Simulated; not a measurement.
# Which axis? Three views of Ba₄Br₆O

Ba₄Br₆O in the hexagonal space group P6₃mc, a = 10.447 Å and c = 8.046 Å. Cell and atoms were relaxed with PBE.

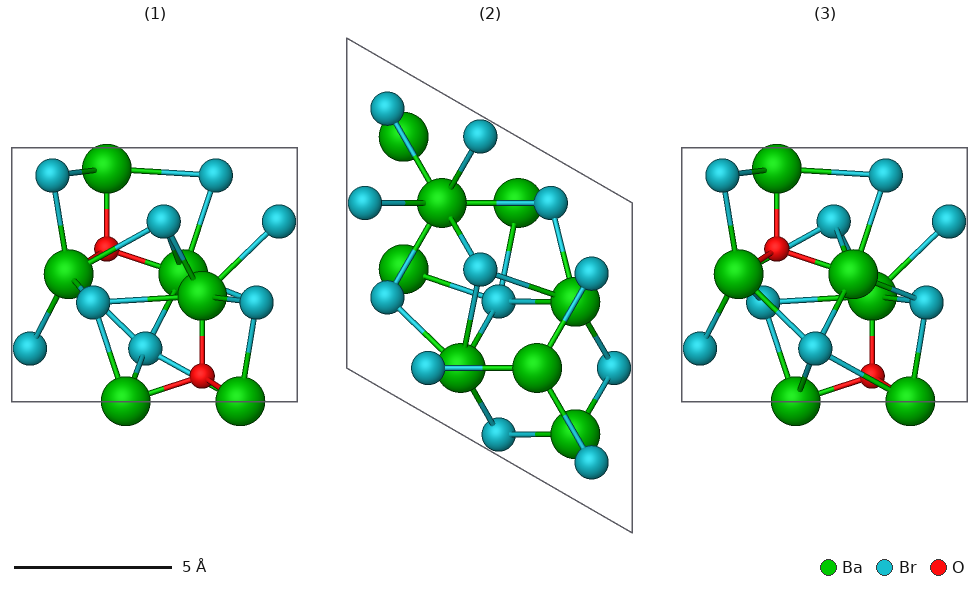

## Read from the plot

1. Which panel looks down c?

## Answers

1. Panel (2). Down c the outline of a hexagonal cell is a rhombus with angles of 60° and 120°, 10.45 Å on a side. The other two show rectangles of 9.05 by 8.05 Å, since a and b make an angle of 120° and so one of them is seen foreshortened.

Atoms that lie behind one another merge in such a view: the 22 balls drawn show at 16 places down a, 16 places down b and 20 places down c.

The run says nothing on whether this crystal structure is the stable one.

The run (cell relaxation, PBE, Ba4Br6O, 22 atoms, k-mesh 3×3×4, cutoff 420 eV) took 54 s on 4 threads of Intel Xeon 6975P-C (Granite Rapids), shared host.
